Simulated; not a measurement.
## CH₃CuN₂ (charge −1): single-point calculation

CH₃CuN₂ (Cu(NH3)(CN)), charge −1, multiplicity 2, computed with UKS PBE0-D4/def2-SVP.

The geometry comes from this level: r2SCAN-D4/def2-SVP.

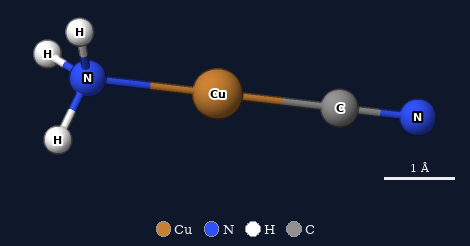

The structure (ball-and-stick view, seen at a tilt). Sticks mark near contacts.

### Summary

- outcome: converged
- total energy: −48685.8897 eV
- mean-field energy: −48685.7844 eV
- dispersion energy: −0.1052 eV
- ⟨S²⟩: 0.751
- SCF solution under orbital rotations: stable
- HOMO (either spin): 2.11 eV
- LUMO (either spin): 3.70 eV
- hardware: 4 threads of Arm Neoverse V2, 23 GiB of memory available, shared host
- wall time: 3.4 s (CPU time 13 s)
- peak memory: 0.34 GiB

The highest filled orbital lies above zero: either the extra electron isn't bound at this level, or the self-interaction error of the functional lifts the level.

### Input
```yaml
crystal:
  periodic: [false, false, false]
  atoms:
    - {symbol: Cu, position_ang: [0.001357, 0.005718, -0.586556]}
    - {symbol: N, position_ang: [-0.002648, -0.013875, 1.352358]}
    - {symbol: H, position_ang: [-0.188909, 0.911042, 1.750135]}
    - {symbol: H, position_ang: [0.893835, -0.321696, 1.739802]}
    - {symbol: H, position_ang: [-0.715221, -0.642868, 1.733231]}
    - {symbol: C, position_ang: [0.004798, 0.024614, -2.409092]}
    - {symbol: N, position_ang: [0.006798, 0.037054, -3.579868]}
basis:
  gaussian: {orbitals: def2-SVP}
total_charge: -1
magnetization: {spin_polarized: true, initial_magnetization: 1}
hamiltonian: {xc: pbe0, dispersion: d4}
output: {orbitals: {seedname: orbitals}}
```

Run as:
```bash
dft run in.yaml --threads 4 --pin off --events-out ev --progress --plain --max-ram 3916MiB
```

### What the program printed
```
Functional definition: PBE0
  name "PBE0"
  cite "Adamo & Barone, J. Chem. Phys. 110, 6158 (1999) doi:10.1063/1.478522"
  cite "Perdew, Burke & Ernzerhof, Phys. Rev. Lett. 77, 3865 (1996) doi:10.1103/PhysRevLett.77.3865"
  parent pbe
  parameter a = 0.25
  parameter kappa = 0.804
  parameter beta = 0.06672455060314922
  exchange = (1 - a)*pbe_x(kappa = kappa, mu = beta*pi^2/3) + a*exact_x
  correlation = pbe_c(beta = beta)
934 factors; integrals over basis functions are off by at most 9.2e-4 eV
mean field evaluation 1: about -48675.5026 eV, gradient 5.6e1 eV
mean field evaluation 2: about -48642.3537 eV, gradient 1.0e2 eV
mean field evaluation 4: about -48684.7202 eV, gradient 1.5e1 eV
mean field evaluation 8: about -48685.7789 eV, gradient 8.2e-1 eV
mean field evaluation 16: about -48685.7845 eV, gradient 1.5e-3 eV
a density is far from that of the atoms, so the factors are made again for it
979 factors; integrals over basis functions are off by at most 8.0e-4 eV
mean field -48685.78436959 eV, -1789.1695751727 hartree, gradient 2.6e-5 eV, S^2 0.751352; 0 other end points of the search recorded, 0 dependent functions left out
reference -48685.78441435 eV, -1789.1695768173 hartree; 27, 26 occupied and 61, 62 virtual orbitals, 979 factors
Total energy: -48685.88966260 eV, -1789.1734446194 hartree
```

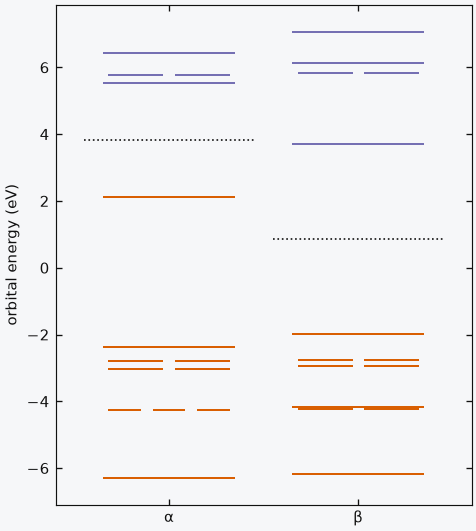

Orbital energies near the frontier for α and β spins; the dotted line parts filled from empty levels, and levels within 0.02 eV of each other stand side by side. α: highest filled 2.11 eV, lowest empty 5.55 eV, 3.44 eV apart; β: highest filled −1.99 eV, lowest empty 3.70 eV, 5.69 eV apart.
